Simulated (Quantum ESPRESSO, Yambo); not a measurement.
# MgSe (Fm-3m): G0W0 with Yambo, start to end, part 3 of 3

Aim: the G0W0 gap of MgSe (Fm-3m) on PBE, step by step.

Quantum ESPRESSO 7.5 and Yambo 5.3.0; PBE and many-body steps on it, plane waves. Known limits of the many-body steps: not at the basis limit; exchange with frozen shells missing; no spin-orbit coupling; coarse k mesh.

So far. Step 3 (Bands along the symmetry lines): The gap is 1.812 eV, as in the run before at this level. Step 4 (Empty states on the mesh, 4×4×4 mesh, 119 bands): On this mesh the gap is 1.812 eV.

The database entry behind the starting cell differs from later determinations by our own check (0.1 to 0.3 % short, probably kX units), so it need not match the best structure at ambient conditions.

**6. Screening and self-energy, 4×4×4 mesh, 119 bands, screening to 142.9 eV**

G0W0 replaces the xc potential by the self-energy, built once from these orbitals. Only a window of levels is corrected, while the sums run over the empty bands that the input names.

This step: G0W0 on PBE, plane waves, norm-conserving pseudopotentials.

The input, gw1.in:

```
HF_and_locXC
gw0
dyson
ppa
em1d
rim_cut
RandQpts= 1000000
RandGvec= 1 RL
EXXRLvcs= 78 Ry
VXCRLvcs= 312 Ry
Chimod= "HARTREE"
% BndsRnXp
 1 | 119 |
%
NGsBlkXp= 10.5 Ry
% LongDrXp
 1 | 1 | 1 |
%
% GbndRnge
 1 | 119 |
%
DysSolver= "n"
ExtendOut
PPAPntXp= 27.21138 eV
% QPkrange
 1 | 1 | 12 | 15 |
 7 | 7 | 12 | 15 |
%
```

Launch:

```sh
$ OMP_NUM_THREADS=1 mpirun -n 4 yambo -F gw1.in -J gw1 -C gw1 > gw1.log
```

Log:

```text
 Yambo, version 5.3.0

 [02] CORE Variables Setup
 =========================

  [... cell, symmetries and grids as in the set-up ...]

  [02.05] Energies & Occupations
  ==============================

  [X] === General ===
  [X] Electronic Temperature                        :  0.000000  0.000000 [eV K]
  [X] Bosonic    Temperature                        :  0.000000  0.000000 [eV K]
  [X] Finite Temperature mode                       : no
  [X] El. density                                   :  0.64210E+24 [cm-3]
  [X] Fermi Level                                   :  8.075910 [eV]

  [X] === Gaps and Widths ===
  [X] Conduction Band Min                           :  1.812413 [eV]
  [X] Valence Band Max                              :  0.000000 [eV]
  [X] Filled Bands                                  :  13
  [X] Empty Bands                                   :   14  119
  [X] Direct Gap                                    :  2.596227 [eV]
  [X] Direct Gap localized at k                     :  1
  [X] Indirect Gap                                  :  1.812413 [eV]
  [X] Indirect Gap between kpts                     :   1   7
  [X] Last valence band width                       :  2.548684 [eV]
  [X] 1st conduction band width                     :  3.008191 [eV]

 [03] Transferred momenta grid and indexing
 ==========================================

 IBZ Q-points                                      :   8
 BZ  Q-points                                      :   64

 K/Q-points units:
 rlu = crystal or reduced units; cc = cartesian coordinates; iku = interal k-units

 Q [1]          [rlu]:  0.000000  0.000000  0.000000
 Q [2]          [rlu]: -0.29636E-17 -0.29636E-17  0.25000
 Q [3]          [rlu]:  0.59272E-17  0.59272E-17 -0.50000
 Q [4]          [rlu]:  0.22051E-17  0.25000      0.25000
 Q [5]          [rlu]:  0.22525E-16  0.25000      0.50000
 Q [6]          [rlu]:  0.59272E-17  0.25000     -0.25000
 Q [7]          [rlu]: -0.44101E-17 -0.50000     -0.50000
 Q [8]          [rlu]:  0.250000 -0.500000 -0.250000

 [04] Coloumb potential Random Integration (RIM)
 ===============================================

  [04.01] RIM initialization
  ==========================

  * Diagonal components only detected *

  8 x (sBL volume)        :  0.113471 [a.u.]
  sBZ random points       :  1000000
  Points outside the sBZ  :   7999624
  RL volume               :  0.907767 [a.u.]
  Integrated volume       :  0.907810 [a.u.]

  [04.02] RIM integrals
  =====================

  Gamma point sphere radius             :  0.087817 [a.u.]
  Points outside the sphere             :   799635
  [Int_sBZ(q=0) 1/q^2]*(Vol_sBZ)^(-1/3) =:  7.763403
                                 should be <:  7.795600

  Summary of Coulomb integrals for non-metallic bands |Q|[au] RIM/Bare

  Q [1] 0.100000E-4 0.995870 * Q [2] 0.264123 1.064378
  Q [4] 0.304982 1.063960 * Q [6] 0.431310 1.026260
  Q [5] 0.505756 1.019161 * Q [3] 0.528245 1.016674
  Q [7] 0.609965 1.013019 * Q [8] 0.681961 1.009952

 [05] Dipoles
 ============

  [05.01] Setup: observables and procedures
  =========================================

 [06] Dynamic Dielectric Matrix (PPA)
 ====================================

 [WR./gw1//ndb.pp]---------------------------------------------------------------
  Brillouin Zone Q/K grids (IBZ/BZ)                :    8   64    8   64
  RL vectors                                       :   3839 [WF]
  Coulomb cutoff potential                         : none
  Electronic Temperature                           :  0.000000 [K]
  Bosonic    Temperature                           :  0.000000 [K]
  PPA    diel. fun.  energies                      : Perdew, Burke & Ernzerhof(X)+Perdew, Burke & Ernzerhof(C)
  wavefunctions                                    : Perdew, Burke & Ernzerhof(X)+Perdew, Burke & Ernzerhof(C)
  Global Gauge                                     : length
  X matrix size                                    :  169
  X band range                                     :    1  119
  X e/h energy range                               : -1.000000 -1.000000 [eV]
  X Time ordering                                  : R
  X Hxc Kernel                                     : HARTREE
  X Drude frequency                                :  0.000000  0.000000
  X poles                                          :  100.0000 [o/o]
  RL vectors in the sum                            :   3839
  [r,Vnl] included                                 : yes
  Field direction                                  :  0.577350E-5  0.577350E-5  0.577350E-5
  BZ energy Double Grid                            : no
  BZ energy DbGd points                            : 0
  BZ Q point size factor                           : -1.000000
  X Optical Averaged directions                    : none

 [07] Local Exchange-Correlation + Non-Local Fock
 ================================================

 [VXC] Plane waves :  25509
 [EXS] Plane waves :   3215

 QP @ state[ 1 ] K range:  1  1
 QP @ state[ 1 ] b range:  12  15
 QP @ state[ 2 ] K range:   7   7
 QP @ state[ 2 ] b range:  12  15

 [xc] Functional : Perdew, Burke & Ernzerhof(X)+Perdew, Burke & Ernzerhof(C)
 [xc] LIBXC used to calculate xc functional
  PP Number of Atomic Species                      :  2
  NLCC RL compoments                               :  25509
  PP Number of Atomic Species                      :  2
  NLCC RL compoments                               :  25509

 [xc] E_xc :  -19.71939 [Ha]
      E_xc :  -39.43879 [Ry]

  Local XC kind (lXC) : Perdew, Burke & Ernzerhof(X)+Perdew, Burke & Ernzerhof(C)
  Non-Local XC kind (nlXC) : Hartree-Fock

  Corrections @ K [1] :  [eV]
 <12|nlXC|12> = -17.50899  0.24056E-18 <12|lXC|12> = -13.85615  0.37764E-15
 <13|nlXC|13> = -17.50867  0.88446E-17 <13|lXC|13> = -13.85615 -0.32980E-19
 <14|nlXC|14> = -8.091315  0.53556E-17 <14|lXC|14> = -12.03005  0.18894E-15
 <15|nlXC|15> = -4.139493  0.24634E-17 <15|lXC|15> = -9.092797  0.25638E-22

  Corrections @ K [7] :  [eV]
 <12|nlXC|12> = -16.59671  0.60509E-17 <12|lXC|12> = -12.62910 -0.14161E-15
 <13|nlXC|13> = -16.59657 -0.44525E-17 <13|lXC|13> = -12.62910 -0.94386E-16
 <14|nlXC|14> = -6.278162  0.12863E-17 <14|lXC|14> = -10.24909 -0.47237E-16
 <15|nlXC|15> = -4.198955 -0.17752E-17 <15|lXC|15> = -8.357633 -0.47204E-16

 [08] Dyson equation: Newton solver
 ==================================

  [08.01] G0W0 (W PPA)
  ====================

  [  GW  ] Bands range     :    1  119
  [GW/PPA] G damping       :  0.100000 [eV]

  QP @ state[ 1 ] K range:  1  1
  QP @ state[ 1 ] b range:  12  15
  QP @ state[ 2 ] K range:   7   7
  QP @ state[ 2 ] b range:  12  15

   Sc/G bands                                       :    1  119
   Sc/G damping                                     :  0.100000 ev
   Sc bands terminator                              : no
   Sx RL components                                 :   3215

   QP @ state[ 1 ] K range                          :  1  1
   QP @ state[ 1 ] b range                          :  12  15
   QP @ state[ 2 ] K range                          :   7   7
   QP @ state[ 2 ] b range                          :  12  15
   GF energies kind                                 : Perdew, Burke & Ernzerhof(X)+Perdew, Burke & Ernzerhof(C)
   GF WF`s kind                                     : Perdew, Burke & Ernzerhof(X)+Perdew, Burke & Ernzerhof(C)
   Xs energies kind                                 : Perdew, Burke & Ernzerhof(X)+Perdew, Burke & Ernzerhof(C)
   Xs WF`s kind                                     : Perdew, Burke & Ernzerhof(X)+Perdew, Burke & Ernzerhof(C)

 [11] Game Over & Game summary
```

Numbers from this step:

- G0W0 gap on the points computed: 3.639 eV
- starting gap on the mesh: 1.812 eV
- k of the valence top: 0, 0, 0
- k of the conduction bottom: 0, -0.5, -0.5
- least direct G0W0 gap on the computed points: 4.251 eV
- Z at the valence top: 0.7991
- Z at the conduction bottom: 0.8191

The gap on the mesh goes from 1.81 eV to 3.64 eV, a correction of +1.83 eV.

Limits: finite bands, cutoff and mesh; exchange with frozen shells missing; no spin-orbit coupling; coarse k mesh. v1 is the top filled band, c1 the lowest empty one. The levels before and after the correction (eV, zero at the valence-band top of each column):

|  | conduction bottom | valence top |
| --- | --- | --- |
| Kohn-Sham | 1.81 | 0.00 |
| G0W0 | 3.64 | 0.00 |

|  | level | energy (eV) |
| --- | --- | --- |
| Kohn-Sham | Γ v2-v1 | 0.000 |
| Kohn-Sham | Γ c1 | 2.596 |
| Kohn-Sham | Γ c2 | 7.452 |
| Kohn-Sham | (0 -0.5 -0.5) v2-v1 | -1.782 |
| Kohn-Sham | (0 -0.5 -0.5) c1 | 1.812 |
| Kohn-Sham | (0 -0.5 -0.5) c2 | 3.983 |
| G0W0 | Γ v2-v1 | 0.000 |
| G0W0 | Γ c1 | 4.252 |
| G0W0 | Γ c2 | 9.446 |
| G0W0 | (0 -0.5 -0.5) v2-v1 | -1.755 |
| G0W0 | (0 -0.5 -0.5) c1 | 3.639 |
| G0W0 | (0 -0.5 -0.5) c2 | 5.766 |

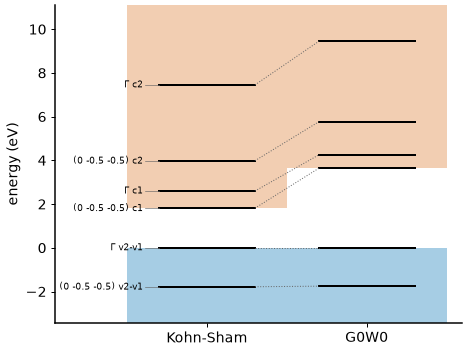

Levels before and after the correction. Shaded: valence and conduction bands.

**7. Where the time went**

Times are wall times on the hardware named with each run, good to a factor of about two.

| step | time | memory (GiB) |
| --- | --- | --- |
| ground state | 4.8 s | 0.25 |
| bands along the symmetry lines | 3.9 s | 0.22 |
| empty states on the mesh | 6.2 s | 0.33 |

**8. Outcome**

- PBE gap: 1.81 eV, indirect
- G0W0 gap on the mesh: 3.64 eV
- GW settings: 4×4×4 mesh, 119 bands, screening to 142.9 eV, Godby-Needs plasmon pole
- known limits: not at the basis limit; exchange with frozen shells missing; no spin-orbit coupling; coarse k mesh

In words: G0W0 moves the gap on the mesh from 1.81 eV to 3.64 eV (+1.83 eV), with Z of 0.80 and 0.82 at the edges. Only 2 of the mesh's irreducible points were corrected, so a valley elsewhere could overtake. The dearest step here is «screening and self-energy». Bands and cutoff are finite, so the gap is not at the basis limit. The miss can reach some tenths of an eV and take either sign; the mesh is an error of its own. In the G0W0 run levels were corrected at 2 k points alone, so a gap called «on the mesh» is the least over those, and an edge elsewhere would be missed. The 4×4×4 mesh is coarse for this cell, which bears on the long-range parts of exchange and screening. The norm-conserving file of at least one element keeps a d shell over frozen s and p shells of the same row. Exchange with those shells is missing from the self-energy, an error of 0.3 to 0.9 eV in cases checked, whose sign depends on which edge lies on those atoms. The many-body steps are scalar-relativistic: spin-orbit coupling is not in them.

[Paths, hosts, dates, memory and timing lines, banners, echoed tables and standing remarks are left out of the program output.]

[Logs are printed without paths, hosts, clocks, repeated set-up lines and the standing remarks that a program may print on its own settings, such as how far it seeks lower states.]

[Runs of the session that timed out or met a known fault of the program may be left out.]

[Hosts, paths, dates, database ids (printed as entryN), source tags and the programs' standing remarks are cut or masked in the printed files.]
